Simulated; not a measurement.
# Charge state +1 of Mn_B in BP (F-43m), part 2 of 2

One charge state (+1) of a substitutional impurity in BP (F-43m), run in a cell of 54 host atoms with 1 B taken out and 1 Mn put in.

Plane-wave PAW DFT, r2SCAN; relaxation and single points of a defect supercell at fixed charge in a uniform background.

So far: The starting structure; Relaxing the atoms, r2SCAN.

**2. Relaxing the atoms, r2SCAN (continued)**

Level of this step: plane-wave PAW DFT, r2SCAN; relaxation of all atoms of a defect supercell at fixed charge in a uniform background; PAW set soft_1.

Step by step:

```
step  energy less that of the first step (eV)  largest force component (eV/Å)
   1                                   0.0000                          4.3217
   2                                  -3.0229                          0.8983
   3                                  -3.3957                          0.1306
   4                                  -3.4016                          0.0326
   5                                  -3.4018                          0.0072
```

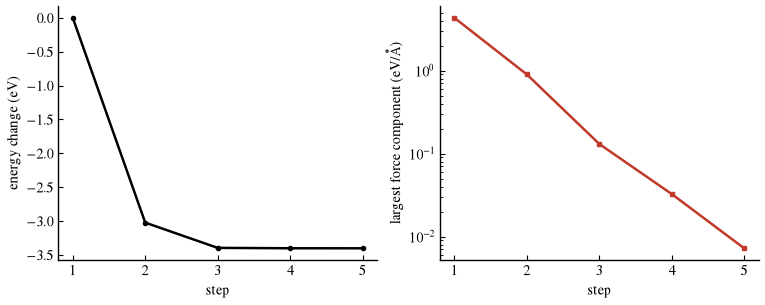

Energy and largest force along the relaxation.

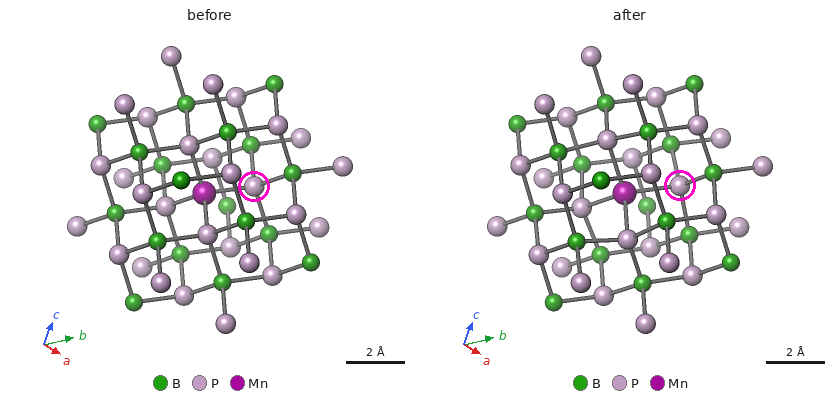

Before and after: the atoms that start within 5 Å of the centre. P28, which moves most, is ringed if it is among them.

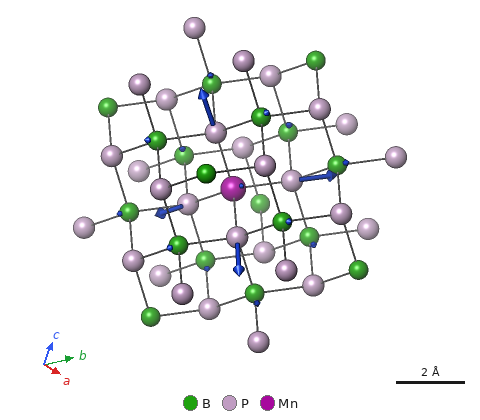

Displacements in the relaxation from the typed sites near the centre, exaggerated, the mean shift taken out; the longest in the cell stands for 0.23 Å.

The atoms that moved most (Å, from the sites as typed, ahead of the random displacement, the mean shift of all atoms taken out):

| atom | dx | dy | dz | length |
| --- | --- | --- | --- | --- |
| P28 | 0.128 | -0.136 | 0.128 | 0.226 |
| P24 | 0.127 | 0.127 | -0.135 | 0.225 |
| P40 | -0.135 | 0.127 | 0.127 | 0.225 |
| P22 | -0.119 | -0.118 | -0.119 | 0.205 |
| B35 | 0.022 | -0.023 | -0.015 | 0.035 |
| B5 | -0.023 | 0.022 | -0.015 | 0.035 |
| B51 | -0.015 | -0.023 | 0.022 | 0.035 |
| B9 | -0.023 | -0.015 | 0.022 | 0.035 |

The largest force component ends at 0.0072 eV/Å, within the tolerance of 0.02 eV/Å. The energy fell by 3.40 eV, counted from the randomly displaced start.

Neighbours of Mn47 at the end:

| atom | distance (Å) |
| --- | --- |
| P28 | 2.183 |
| P40 | 2.183 |
| P24 | 2.183 |
| P22 | 2.191 |
| B53 | 3.221 |
| B11 | 3.222 |
| B43 | 3.222 |
| B51 | 3.239 |
| B35 | 3.239 |
| B25 | 3.239 |
| B9 | 3.239 |
| B37 | 3.240 |
| B5 | 3.240 |
| B45 | 3.251 |
| B29 | 3.251 |
| B41 | 3.252 |

**3. Levels and charges at this geometry**

This run also reports how far each state near the gap is spread, and the spin density at the nuclei.

Contents of qp1_M3.point/input.yaml:

```yaml
crystal:
  checkpoint: "../qp1_M3.relax.run"
  host: checkpoint
total_charge: 1
basis:
  ecutwfc: 500
  xc_grid: 2
hamiltonian:
  xc: r2scan
  pseudopotentials: { kind: paw, paw: { folder: soft_1 } }
kpoints:
  mp_grid: { grid: [2, 2, 2], shift: [0.5, 0.5, 0.5] }
magnetization:
  spin_polarized: true
  initial_magnetization: 3
  spin_locking: { lock_magnetization: hard }
scf:
  occupations: { method: fixed }
  max_iter: 80
output:
  forces: true
  eigenvalues: true
  charged_corrections:
    epsilon: 9.31
    static_epsilon: 9.42
    defect_position: [0.666667, 0.333333, 0.666667]
  eigenstates: { localisation: true }
  populations: true
  efg: {}
checkpoint:
  read: "../qp1_M3.relax.run"
  write: "../qp1_M3.point.run"
  compress: false
  write_wavefunctions: false
  write_every: 100000
```

Launch:

```console
> dft run input.yaml --threads 4 --pin off --max-ram 7536MiB --backend cpu --events-out ev --progress --plain --runs-dir out
```

Numbers of over 12 decimals in the logs are rounded to 6 here.

Output:

```text
[...]
crystal.checkpoint: the structure is that of <dir>, a `relax` run, at its step 5: its result, under r2scan at a charge of 1 e; 54 atoms read, 1 with a starting moment; crystal.structure_sha256 for this input is
[...]
Crystal: 54 atoms, lattice volume = 630.129 Å³
Basis set: ecut = 500 eV, 16049 PW (Γ), exchange–correlation on 144×144×144 points (8 copies of the dense FFT grid, shifted against one another)
Bands: 169, of which v1, the nominal top of the filled ones, is band 114 counted from 1 (113 counted from 0)
Symmetry: 1 space group operations
[...]
k-points: 4 of 8 (time reversal used)
[...]
Stability of the state it starts from, as read at its close in the collinear treatment: not read, because the mixer in use, unlike msr1, does not test its closes by its own steps (another_mixer); its run was given moments
Starting moments: Σ|m| = 3 μB on 1 of 54 sites; this step starts from the density that it was given
[...]
SCF iter   2: F=-28504.527025 eV  HF=-28504.527024 eV  |F-HF|=4.83e-8  |Δ(HF+E_count)|=   2.74e-8  Δρ=7.70e-7 (↑7.45e-7 ↓7.70e-7)  dr2=9.37e-9  dr2_τ=5.60e-11  dr2_m=8.17e-10  M=3.000 μB ∫|m|=3.895 μB  ethr=6.85e-12  ⟨swp⟩=1.4  Hψ=3246  notcnv=0
SCF 1 converged in 2 iterations: F = -28504.527025 eV  dr2 = 9.37e-9
[...]
this state was not tested for a lower state beside it, because the mixer in use, unlike msr1, does not test its closes by its own steps (another_mixer; see scf.mixing.algorithm and scf.lower_state_search)
SCF converged after 2 iterations
Magnetization: 3.0000 μB (115.0000 up, 112.0000 down)
Absolute magnetization: 3.9024 μB (∫|ρ↑−ρ↓|, with the PAW one-centre terms)
[...]
Per-site moments (μB) at R_I (Å): [(-0.00021303, 0.808088), (-0.00471456, 0.804224), (-6.489584752532692e-5, 0.808210), [... 51 left out ...]
Free energy (F): -28504.527025 eV
[...]
Internal energy: -28504.527025 eV  (E = F + TS)
E sigma→0 (E₀):  -28504.527025 eV
Fermi energy:    9.969678 (↑ 9.969678, ↓ 9.094646) eV
[...]
--- Forces (eV/Å), atoms counted from 1 ---
  atom   1  B      0.00019020    -0.00005875     0.00039539
  atom   2  P     -0.00030846    -0.00719235     0.00092708
  [... 2 atoms left out ...]
  atom   5  B     -0.00136849     0.00026923    -0.00067764
  [... 3 atoms left out ...]
  atom   9  B      0.00031034    -0.00004836     0.00053854
  [... 1 atom left out ...]
  atom  11  B      0.00093540     0.00095698     0.00093784
  [... 10 atoms left out ...]
  atom  22  P      0.00048429    -0.00094540     0.00214379
  [... 1 atom left out ...]
  atom  24  P     -0.00041681    -0.00201966     0.00313187
  [... 3 atoms left out ...]
  atom  28  P     -0.00255449     0.00078949    -0.00022085
  [... 11 atoms left out ...]
  atom  40  P      0.00102087    -0.00179381     0.00045340
  [... 2 atoms left out ...]
  atom  43  B      0.00116024     0.00089764    -0.00095483
  [... 3 atoms left out ...]
  atom  47  Mn     0.00114078     0.00325479    -0.00043592
  [... 5 atoms left out ...]
  atom  53  B      0.00010144    -0.00011547     0.00068003
  [... 1 atom left out ...]
  max |Σ_I F_I| component: 2.45e-3 eV/Å
--- PAW observables at the nuclei: V_zz in 10²¹ V/m², potentials from the cell's mean, atoms counted from 1 ---
  [... 8 lines on atoms farther from the defect left out ...]
  atom   5  B  V_zz =    +0.207275   η = 0.4257   by run symmetry: allowed
            electrostatic potential = -326.045337 V   contact ρ = 485.148897 e/Å³   contact ρ_s (e/Å³): all electrons +0.076367, valence +0.069803
  [... 6 lines on atoms farther from the defect left out ...]
  atom   9  B  V_zz =    +0.207713   η = 0.4231   by run symmetry: allowed
[...]
atom  11  B  V_zz =    +0.234966   η = 0.3738   by run symmetry: allowed
[...]
atom  22  P  V_zz =    -0.944755   η = 0.0053   by run symmetry: allowed
[...]
atom  24  P  V_zz =    -1.707176   η = 0.2192   by run symmetry: allowed
[...]
atom  28  P  V_zz =    -1.715203   η = 0.2156   by run symmetry: allowed
[...]
atom  40  P  V_zz =    -1.708717   η = 0.2179   by run symmetry: allowed
[...]
atom  43  B  V_zz =    +0.235279   η = 0.3756   by run symmetry: allowed
[...]
atom  47  Mn V_zz =    +1.828973   η = 0.0179   by run symmetry: allowed
[...]
atom  53  B  V_zz =    +0.235461   η = 0.3735   by run symmetry: allowed
[...]
--- Charged-cell corrections in eV (Makov–Payne, q = +1.000 e, ε = 9.310 of the electrons, 9.420 with the ions) ---
[...]
E_corr1          = +0.260537  (monopole, q²α_M/2εL)
  F Makov-Payne    = n/a  (the rows are of the electrons' constant alone; dft place-levels tells what screens the charge)
[...]
--- Band table (eV; the first three rows and the last of 8) ---
[...]
[... further k-points left out ...]
--- Löwdin populations: 54 sites ---
  site symbol       q [e]    m [muB]
     0      B      3.6266    -0.0002
     1      P      4.2606    -0.0051
  [... 2 atoms left out ...]
     4      B      3.6354     0.0087
  [... 3 atoms left out ...]
     8      B      3.6354     0.0087
  [... 1 atom left out ...]
    10      B      3.6353     0.0111
  [... 10 atoms left out ...]
    21      P      4.5372    -0.0979
  [... 1 atom left out ...]
    23      P      4.5558    -0.0748
  [... 3 atoms left out ...]
    27      P      4.5559    -0.0747
  [... 11 atoms left out ...]
    39      P      4.5559    -0.0748
  [... 2 atoms left out ...]
    42      B      3.6353     0.0111
  [... 3 atoms left out ...]
    46     Mn     14.2091     3.2211
  [... 5 atoms left out ...]
    52      B      3.6354     0.0111
  [... 1 atom left out ...]
  spilling = 0.008270 (of n_electrons = 227.000000)
```

Wall time 70 s (4 threads of Arm Neoverse V1, shared host); peak memory 3.1 GiB; 4.5 min of CPU time.

From eigenstates.tsv, first k-point; energies on the run's zero. The participation number counts the atoms that a state is spread over, of 54; bands count from 0.

| spin | band | energy (eV) | occupation | participation | largest share on | share |
| --- | --- | --- | --- | --- | --- | --- |
| down | 106 | 7.937 | 1.00 | 33.8 | Mn47 | 0.08 |
| down | 107 | 8.309 | 1.00 | 35.9 | Mn47 | 0.10 |
| down | 108 | 8.310 | 1.00 | 35.8 | Mn47 | 0.10 |
| down | 109 | 8.436 | 1.00 | 41.2 | Mn47 | 0.09 |
| down | 110 | 9.095 | 1.00 | 44.8 | Mn47 | 0.07 |
| down | 111 | 9.095 | 1.00 | 44.8 | Mn47 | 0.07 |
| down | 112 | 10.435 | 0.00 | 2.7 | Mn47 | 0.60 |
| down | 113 | 10.436 | 0.00 | 2.7 | Mn47 | 0.60 |
| down | 114 | 11.021 | 0.00 | 7.3 | Mn47 | 0.34 |
| down | 115 | 11.456 | 0.00 | 34.7 | Mn47 | 0.11 |
| down | 116 | 11.456 | 0.00 | 34.9 | Mn47 | 0.11 |
| up | 109 | 8.189 | 1.00 | 47.8 | B11 | 0.03 |
| up | 110 | 8.189 | 1.00 | 47.8 | B43 | 0.03 |
| up | 111 | 8.269 | 1.00 | 44.2 | B21 | 0.04 |
| up | 112 | 8.928 | 1.00 | 43.0 | Mn47 | 0.04 |
| up | 113 | 8.928 | 1.00 | 43.0 | Mn47 | 0.04 |
| up | 114 | 9.970 | 1.00 | 7.5 | Mn47 | 0.29 |
| up | 115 | 10.539 | 0.00 | 9.2 | Mn47 | 0.25 |
| up | 116 | 10.540 | 0.00 | 9.2 | Mn47 | 0.25 |
| up | 117 | 11.416 | 0.00 | 52.5 | P14 | 0.03 |
| up | 118 | 11.416 | 0.00 | 52.0 | P2 | 0.03 |
| up | 119 | 11.416 | 0.00 | 52.0 | P16 | 0.03 |

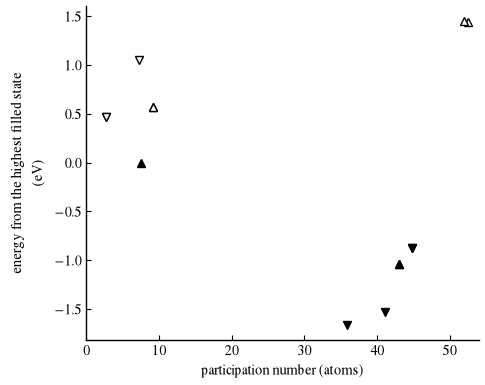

States next to the filling edge at the first k-point: energy against spread. Filled marks are occupied, open marks empty; triangles up and down are the spins.

Under r2SCAN at the first k-point of a 2×2×2 shifted mesh, the highest filled state is spin up, spread over 7 of 54 atoms, and the lowest empty one, 0.47 eV above it, is spin down, spread over 3 of 54 atoms.

Valence electrons by atom (Löwdin), nearest atoms first, with the excess over far atoms of the same element, which can also hold differences between inequivalent host sites (the log counts sites from 0):

| atom | distance from the centre (Å) | electrons | excess |
| --- | --- | --- | --- |
| Mn47 | 0.02 | 14.209 | - |
| P22 | 2.17 | 4.537 | 0.266 |
| P40 | 2.18 | 4.556 | 0.284 |
| P24 | 2.19 | 4.556 | 0.284 |
| P28 | 2.19 | 4.556 | 0.284 |
| B11 | 3.23 | 3.635 | 0.009 |
| B5 | 3.24 | 3.635 | 0.009 |
| B9 | 3.24 | 3.635 | 0.009 |

The largest moments in the atoms' spheres: Mn47 2.74, P22 -0.04, P24 -0.03, P40 -0.03, P28 -0.03, B41 0.01 μB.

Contact couplings A = (2/3) μ0 ge μB gN μN ρs / (2S h), for each element's most abundant magnetic isotope:

```
atom  isotope  distance from the centre (Å)  contact spin density (e/Å³)  A (MHz)
 P22      31P                          2.17                       -0.485    -43.4
 P28      31P                          2.19                       -0.452    -40.5
 P40      31P                          2.18                       -0.452    -40.5
 P24      31P                          2.19                       -0.452    -40.5
 P16      31P                          4.94                        0.251     22.5
 P32      31P                          4.94                        0.251     22.5
  P2      31P                          4.94                        0.251     22.4
Mn47     55Mn                          0.02                       -0.244    -13.3
 P34      31P                          4.94                        0.123     11.0
  P4      31P                          4.94                        0.123     11.0
```

From the caveats of place-levels on the r2SCAN run of this state at a 2×2×2 shifted mesh, each cut to its opening words:

- charge +1 (3 μB): its alignment with the host at atomic sites is doubtful: the mean over the far sites moves by -0.0909 eV from their farther parts to their nearer, more than [...]
- charge +1 (3 μB): flagged: stability check not made

**4. Summary of results**

```yaml
charge: +1
total_moment: 3.00 μB, locked in the input
energy_gained_in_the_first_finished_relaxation_of_this_state_as_set_up: 3.40 eV, from the randomly displaced start
largest_displacement_from_the_ideal_sites: 0.23 Å
neighbours_of_mn47: P 2.18, P 2.18, P 2.18, P 2.19, B 3.22, B 3.22, B 3.22, B 3.24, B 3.24, B 3.24, B 3.24, B 3.24, B 3.24, B 3.25 Å
correction_by_place_levels_image_charge_and_alignment_r2scan: 0.42 eV
move_of_mn47_off_its_site: 0.02 Å
highest_filled_state_at_the_first_k_point: spin up, spread over 7 of 54 atoms
lowest_empty_state_at_the_first_k_point: 0.47 eV above it, spin down, spread over 3 of 54 atoms
largest_moment_in_an_atom_s_sphere: 2.74 μB on Mn47
largest_contact_hyperfine_coupling: -43 MHz (31P, P22)
```

At charge +1 the cell relaxes by 3.40 eV from its start (a figure that depends in part on that start) in its first finished relaxation; after the last one (r2SCAN) atoms stand up to 0.23 Å from the ideal sites; at the first k-point the highest filled state is spread over 7 of 54 atoms and the lowest empty one lies 0.47 eV above it. place-levels (r2SCAN) holds charge +1 at 3 μB (lowest) and 1 μB (0.13 eV over the lowest), and puts (+1/0) at 0.11 eV above the valence top, with a gap of 1.41 eV. The energy fell by 3.402 eV from the randomly displaced start; against the sites as typed, P28 ends farthest off, by 0.23 Å, once the mean shift is taken out. Against a neutral run at the same places, place-levels reads the difference in charge as narrow (0.75 Å where it is widest against the cell, wide from 1.36 Å); the carrier so read can be that of either run. Limits: r2SCAN makes the gap too small and tends to spread out bound carriers.

[Logs are printed without paths, hosts, clocks, repeated set-up lines and the standing remarks that a program may print on its own settings, such as how far it seeks lower states.]

[Hosts, paths, dates, database ids (printed as entryN), source tags and the programs' standing remarks are cut or masked in the printed files.]

[A defect's name tells the site on which it was built; relaxed atoms can leave that site.]

[For some hosts the program warned that the k-mesh of the response run may be too coarse for force constants and the static dielectric constant; such warnings are not shown here.]
